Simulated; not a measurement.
# Which axis? Three views of CdAu

CdAu, trigonal, space group P31m (No. 157), with a = 8.175 Å and c = 5.855 Å. Cell and atoms were relaxed with r²SCAN.

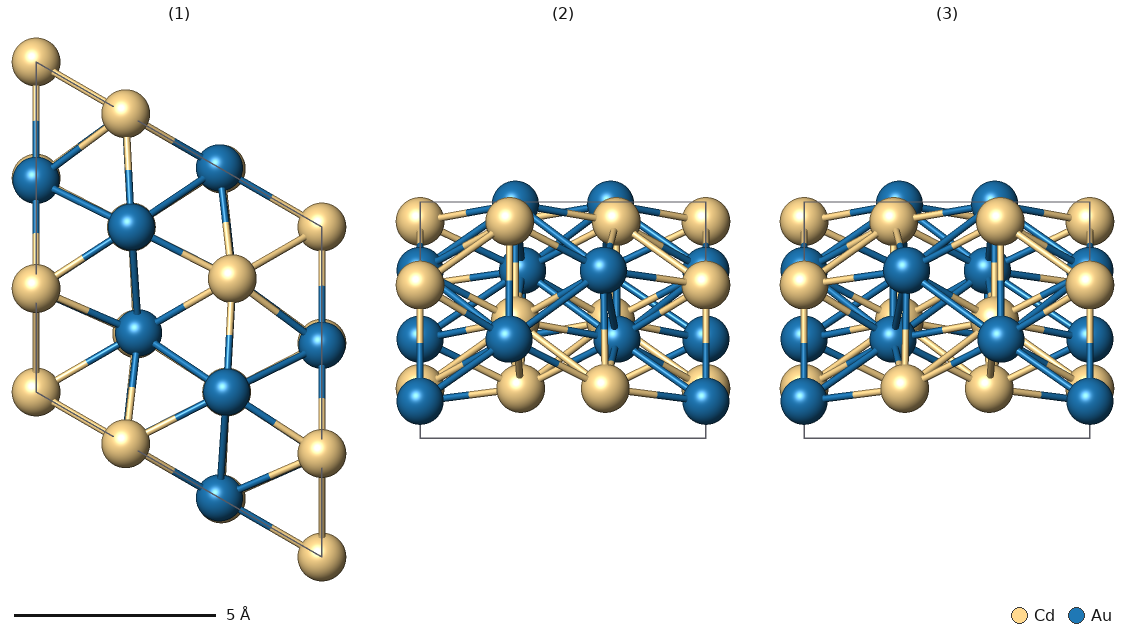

## Questions

1. Which panel looks down c?

## Answers

1. Panel (1). Down c the outline of a hexagonal cell is a rhombus with angles of 60° and 120°, 8.18 Å on a side. The other two show rectangles of 7.08 by 5.85 Å, since a and b make an angle of 120° and so one of them is seen foreshortened.

Atoms that lie behind one another merge in such a view: the 32 balls drawn show at 24 places down a, 24 places down b and 17 places down c.

The structure is taken as given: this run doesn't tell whether it is the form that the compound takes at room conditions.

Run time: 14 min on 4 threads of Arm Neoverse V1, shared host (cell relaxation, r2SCAN, CdAu, 18 atoms, k-mesh 6×6×7, cutoff 500 eV).
